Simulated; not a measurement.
# From LDA to G0W0: CaSnO3 (R-3), part 2 of 3

Wanted: the gap of CaSnO3 (R-3) with a many-body correction, and the time that it takes.

LDA, then G0W0 on it, plane waves, PAW. Known limits of the many-body steps: finite bands, screening cutoff and k mesh; no spin-orbit coupling in G0W0.

So far. Step 2 (Bands along the symmetry lines): Over mesh and path the gap is 3.240 eV, from k = (0.167, 0.333, -0.167) to k = Γ. The least direct gap found is 3.586 eV, at k = Γ.

### 3. The quasiparticle correction

G0W0 replaces the xc potential by a self-energy built once from the orbitals of the start. Levels are corrected in the window of bands that the input names, at points of the mesh.

This step: G0W0 on LDA, plane waves, PAW.

File input.yaml:

```yaml
crystal:
  lattice:
    - [2.7435189152, 1.5839713842, 5.0955018022]
    - [-2.7435189152, 1.5839713842, 5.0955018022]
    - [0.0, -3.1679427685, 5.0955018022]
  atoms:
    - { symbol: Ca, position: [0.633, 0.633, 0.633] }
    - { symbol: Ca, position: [0.367, 0.367, 0.367] }
    - { symbol: Sn, position: [0.8447, 0.8447, 0.8447] }
    - { symbol: Sn, position: [0.1553, 0.1553, 0.1553] }
    - { symbol: O, position: [0.8, 0.04, 0.447] }
    - { symbol: O, position: [0.04, 0.447, 0.8] }
    - { symbol: O, position: [0.447, 0.8, 0.04] }
    - { symbol: O, position: [0.2, 0.96, 0.553] }
    - { symbol: O, position: [0.96, 0.553, 0.2] }
    - { symbol: O, position: [0.553, 0.2, 0.96] }
kpoints:
  mp_grid: { grid: [4, 4, 4] }
hamiltonian:
  xc: lda
  pseudopotentials: { kind: paw, source: dft }
scf:
  occupations: { method: fixed }
gw:
  n_empty_bands: 1567
  ecut_chi: 300
  qp_bands: [v2, c2]
  qp_kpoints: band_edges
  screening: { model: contour_deformation }
```

Command:

```bash
> dft run input.yaml --threads 3 --pin off --max-ram 64512MiB --backend cuda --events-out ev --progress --plain --runs-dir out --devices 1 --max-vram 24GiB  # rebuilt from the run's record
```

Numbers of over 12 decimals in the logs are rounded to 6 here.

Output:

```text
GPUs: using 1 of 1 available (devices: 1).
[...]
GPU FFT provider: cuFFT
GPU libraries: cuBLAS 13.8.2, cuFFT 12.4.0, cuSOLVER 12.3.4
Crystal: 10 atoms, lattice volume = 132.860 Å³
Basis set: ecut = 930 eV, 8575 PW (Γ)
Bands: 60, of which v1, the nominal top of the filled ones, is band 50 counted from 1 (49 counted from 0)
Symmetry: 6 space group operations
[...]
k-points: 14 of 64
[...]
GPU buffer pool allocated for 373248 grid points (all kernels)
[...]
SCF iter   1: F=—  HF=-26049.722674 eV  |F-HF|=—  |Δ(HF+E_count)|=         —  Δρ=7.78e-2  dr2=1.11e1  ethr=3.10e-3  ⟨swp⟩=6.1  Hψ=3127  notcnv=0  defer=101
[...]
SCF iter   9: F=-26045.913703 eV  HF=-26045.913703 eV  |F-HF|=1.54e-9  |Δ(HF+E_count)|=   4.87e-8  Δρ=4.79e-6  dr2=3.46e-8  ethr=1.00e-10  ⟨swp⟩=13.9  Hψ=4618  notcnv=0
SCF 1 converged in 9 iterations: F = -26045.913703 eV  dr2 = 3.46e-8
[...]
NSCF: frozen V_eff on 14 k-points
the band table was solved once the SCF had ended and its energy, with any forces and stress, was formed, with the checks that follow a solve (3161 applications of the Hamiltonian). They found nothing against the state; the energy, forces and stress were not computed again (output.eigenvalues in the input reference)
[...]
G₀W₀ screening: q 1/14
[... further progress lines ...]
[...]
SCF converged after 9 iterations
Free energy (F): -26045.913703 eV
[...]
Internal energy: -26045.913703 eV  (E = F + TS)
E sigma→0 (E₀):  -26045.913703 eV
Fermi energy:    8.224944 eV
[...]
--- Band table (eV; the first three rows and the last of 14) ---
  k-point 0: bands = [... 46 lower, 7.8571, 7.8758, 7.9063, 7.9063, 11.4958, 14.7179, 14.9512, 14.9512, ... 6 higher]
  k-point 1: bands = [... 46 lower, 7.8444, 7.9195, 8.0037, 8.1161, 12.5310, 14.4660, 14.6588, 14.7778, ... 6 higher]
  k-point 2: bands = [... 46 lower, 7.8914, 8.0015, 8.0269, 8.0428, 13.7754, 14.2844, 14.7201, 14.7441, ... 6 higher]
  k-point 13: bands = [... 46 lower, 8.0184, 8.0184, 8.0241, 8.0241, 12.8956, 14.6157, 15.1373, 15.1373, ... 6 higher]
--- G₀W₀: contour deformation, 7 samples at zero and on the imaginary axis and 2 off it, 64 q-points, 1567 empty bands' worth ---
  eigenvalues of the whole cell's RPA ε∞ on this k-mesh (on a slab, of 1 + 4πα/V) = 3.3930, 3.7732, 3.7732; static W/v taken at q = 0 is 0.273760
  bands read: the sum over 1617 bands ends inside a degenerate multiplet in 1 slot, whose members it reads at an even weight; the widest, k=13: bands 1617 to 1618 (counted from 1) at 1/2 each
  gw.qp_kpoints: band_edges: 14 of 14 stored k-points solved, in 1 pass; an edge of the gap read off the rows below is read off those points alone
    ik  band        ε_KS         Σx   Σc(E_QP)       V_xc       Z   E_QP_lin       E_QP  E_QP is
     0    49      7.9063   -25.9216     3.9369   -20.8055  0.7573     6.7078     6.7271  root
     0    50      7.9063   -25.9216     3.9369   -20.8055  0.7573     6.7078     6.7271  root
     0    51     11.4958   -11.4258    -3.7374   -16.0001  0.8259    12.3370    12.3327  root
     0    52     14.7179    -7.6402    -5.2816   -14.6080  0.8126    16.4406    16.4041  root
     1    49      8.0037   -25.8926     4.0413   -20.6625  0.7552     6.7951     6.8150  root
     1    50      8.1161   -26.2845     3.9367   -21.1762  0.7571     6.9260     6.9445  root
     1    51     12.5310   -12.7011    -3.8311   -17.4527  0.8142    13.4573    13.4514  root
     1    52     14.4660    -7.4388    -5.1023   -14.1284  0.8190    16.0830    16.0532  root
     2    49      8.0269   -25.9245     4.0896   -20.6225  0.7559     6.7937     6.8145  root
     2    50      8.0428   -25.7613     4.1607   -20.3807  0.7538     6.8015     6.8230  root
     2    51     13.7754   -12.8530    -4.4275   -18.4545  0.8057    14.9619    14.9494  root
     2    52     14.2844    -9.3498    -4.9706   -15.8089  0.8161    15.7967    15.7728  root
     3    49      8.0573   -26.0688     3.9894   -20.8915  0.7563     6.8501     6.8696  root
     3    50      8.2143   -26.3370     4.0105   -21.1369  0.7566     7.0056     7.0247  root
     3    51     12.6268   -12.7340    -3.9346   -17.6436  0.8140    13.6086    13.6019  root
     3    52     14.3062    -7.2617    -5.0737   -13.9082  0.8211    15.9076    15.8789  root
     4    49      8.0743   -26.2141     3.9900   -21.0506  0.7559     6.8819     6.9008  root
     4    50      8.2056   -26.1059     4.0988   -20.7948  0.7555     6.9730     6.9935  root
     4    51     13.6344   -12.5965    -4.4665   -18.2763  0.8087    14.8608    14.8477  root
     4    52     14.1936    -8.5996    -5.0169   -15.1373  0.8195    15.7396    15.7144  root
     5    49      8.0558   -26.1220     4.0014   -20.9385  0.7563     6.8546     6.8738  root
     5    50      8.1990   -26.2072     4.0759   -20.9264  0.7555     6.9741     6.9942  root
     5    51     13.4776   -12.2815    -4.3818   -17.8392  0.8106    14.6654    14.6535  root
     5    52     14.3095    -7.6893    -4.9444   -14.1187  0.8195    15.8194    15.7945  root
     6    49      8.0044   -25.9520     4.0154   -20.7426  0.7565     6.7907     6.8106  root
     6    50      8.1915   -26.3178     4.0338   -21.0890  0.7564     6.9772     6.9966  root
     6    51     13.6555   -12.1674    -4.5810   -18.0334  0.8109    14.9556    14.9405  root
     6    52     14.3935    -9.0795    -5.0190   -15.6186  0.8133    15.9398    15.9135  root
     7    49      7.9967   -26.1803     4.0295   -20.9694  0.7560     6.7960     6.8154  root
     7    50      8.0363   -25.8036     4.1396   -20.4429  0.7548     6.7939     6.8152  root
     7    51     13.7713   -12.6319    -4.7200   -18.6955  0.8096    15.1316    15.1148  root
     7    52     13.9856    -8.2307    -5.0052   -14.7851  0.8218    15.5606    15.5348  root
     8    49      8.0164   -26.2582     3.9123   -21.1726  0.7581     6.8245     6.8431  root
     8    50      8.0164   -26.2582     3.9123   -21.1726  0.7581     6.8245     6.8431  root
     8    51     12.1606   -12.6075    -3.7800   -17.2870  0.8175    13.0653    13.0600  root
     8    52     14.6250    -9.4508    -4.9883   -15.9453  0.8127    16.1567    16.1311  root
     9    49      8.0304   -26.1176     3.9834   -20.9528  0.7570     6.8299     6.8491  root
     9    50      8.1742   -26.1740     4.0441   -20.9277  0.7560     6.9523     6.9721  root
     9    51     13.1045   -13.4063    -4.1415   -18.6230  0.8089    14.1886    14.1796  root
     9    52     14.4594    -8.9936    -4.9615   -15.4447  0.8147    15.9737    15.9488  root
[...]
11    49      8.1111   -26.2425     3.9570   -21.1008  0.7576     6.9075     6.9265  root
    11    50      8.1903   -26.2584     4.0088   -21.0598  0.7563     6.9814     7.0007  root
    11    51     13.2056   -13.3311    -4.3250   -18.8313  0.8091    14.3921    14.3808  root
    11    52     14.5474    -7.7326    -5.0221   -14.2814  0.8164    16.1017    16.0740  root
    12    49      8.0099   -26.0950     4.0046   -20.9039  0.7566     6.8040     6.8235  root
    12    50      8.1236   -26.0703     4.0595   -20.8081  0.7559     6.9008     6.9209  root
    12    51     13.8207   -11.6993    -4.7859   -17.8887  0.8118    15.2433    15.2243  root
    12    52     14.1773   -10.7709    -4.9092   -17.1316  0.8104    15.6508    15.6286  root
    13    49      8.0241   -26.3061     4.0015   -21.1231  0.7562     6.8234     6.8426  root
    13    50      8.0241   -26.3061     4.0015   -21.1231  0.7562     6.8234     6.8426  root
    13    51     12.8956   -13.6684    -4.1120   -18.8404  0.8095    13.9641    13.9556  root
    13    52     14.6157   -10.6665    -4.2154   -15.8763  0.8120    15.6197    15.6101  root
```

It took 5 min on 1 × NVIDIA H100 80GB HBM3 (shared by 3 runs) with 3 threads of AMD EPYC 7R13 (Zen 3), shared host; peak memory 11 GiB; 9.9 min of CPU time.

Numbers from this step:

| Quantity | Value |
| --- | --- |
| bands summed | 1617 |
| RPA ε∞ on this mesh (eigenvalues) | 3.393, 3.773, 3.773 |
| plane waves in the screening matrix | 1581 |
| q-points in the mesh | 64 |
| G0W0 gap over the corrected points | 5.308 eV |
| k of the valence top | 0, 0.25, 0.25 |
| k of the conduction bottom | 0, 0, 0 |
| starting gap on the mesh | 3.271 eV |
| Z at the valence top | 0.7566 |
| Z at the conduction bottom | 0.8259 |
| least direct G0W0 gap over the corrected points | 5.606 eV |

Over all 14 irreducible mesh points the G0W0 gap is 5.308 eV, from k = (0.000, 0.250, 0.250) to k = Γ. The LDA gap of this run on the mesh is 3.271 eV. Other states bound it: the two that bound the G0W0 gap lie 3.281 eV apart in LDA, so state for state the correction is 5.308 − 3.281 = +2.027 eV, while gap against gap it is 5.308 − 3.271 = +2.037 eV. The start of this run differs from the step before in mesh (6×6×6 and 4×4×4), files (soft_2 PAW and hard PAW) and plane-wave cutoff (420 eV and 930 eV).

Labels follow the order of the start: v1 is the top filled band, c1 the lowest empty one; levels that stay degenerate share a row, the window can cut a multiplet, doubted levels are not marked in this list, bands outside the window were not corrected, and the list may be a part of the corrected levels. The levels before and after the correction (eV, zero at the valence-band top of each column):

```
           conduction bottom  valence top
Kohn-Sham               3.27         0.00
     G0W0               5.31         0.00
```

```
                      level  occupation  energy (eV)
Kohn-Sham           Γ v2-v1           2       -0.319
Kohn-Sham              Γ c1           0        3.271
Kohn-Sham              Γ c2           0        6.493
Kohn-Sham  (0 0.25 0.25) v2           2       -0.168
Kohn-Sham  (0 0.25 0.25) v1           2       -0.011
Kohn-Sham  (0 0.25 0.25) c1           0        4.402
Kohn-Sham  (0 0.25 0.25) c2           0        6.081
     G0W0           Γ v2-v1           2       -0.298
     G0W0              Γ c1           0        5.308
     G0W0              Γ c2           0        9.379
     G0W0  (0 0.25 0.25) v2           2       -0.155
     G0W0  (0 0.25 0.25) v1           2        0.000
     G0W0  (0 0.25 0.25) c1           0        6.577
     G0W0  (0 0.25 0.25) c2           0        8.854
```

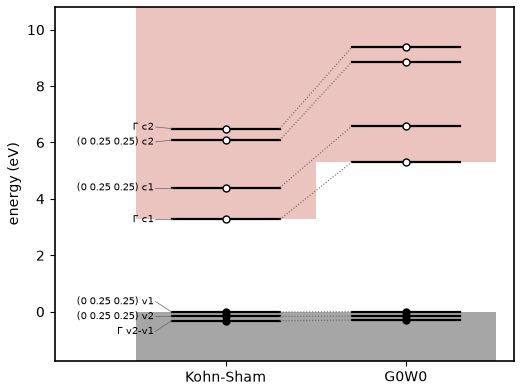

Levels before and after the correction. Shaded: valence and conduction bands. Filled marks are occupied levels, open marks empty ones.

The parts of the quasiparticle energy for the two states that bound the G0W0 gap, in eV on the run's own scale (QP = start + Σx + Σc − Vxc, with Σc at the quasiparticle energy):

```
             edge                      k  band   start       Σx      Σc      Vxc      Z      QP
      valence top  (0.000, 0.250, 0.250)    50   8.214  −26.337   4.011  −21.137  0.757   7.025
conduction bottom                      Γ    51  11.496  −11.426  −3.737  −16.000  0.826  12.333
```

(Part 2 of 3 ends here.)

[Paths, hosts, dates, memory and timing lines, banners, echoed tables and standing remarks are left out of the program output.]

[Logs are printed without paths, hosts, clocks, repeated set-up lines and the standing remarks that a program may print on its own settings, such as how far it seeks lower states.]

[Runs of the session that timed out or met a known fault of the program may be left out.]

[Cells called generated may have been cut or substituted from an entry of the Crystallography Open Database or the Materials Project.]

[Hosts, paths, dates, database ids (printed as entryN), source tags and the programs' standing remarks are cut or masked in the printed files.]

[Where an RPA ε∞ is given, it is that of the G0W0 mesh and is not shown converged in it. Names of k-points follow the symmetry that the program found, which can be lower than the space group named. Band edges on a path are those of the sampled points; other points can move an edge, and change direct to indirect where valleys lie close.]

[Hybrid gaps are those of their k-mesh and are not shown converged in it.]
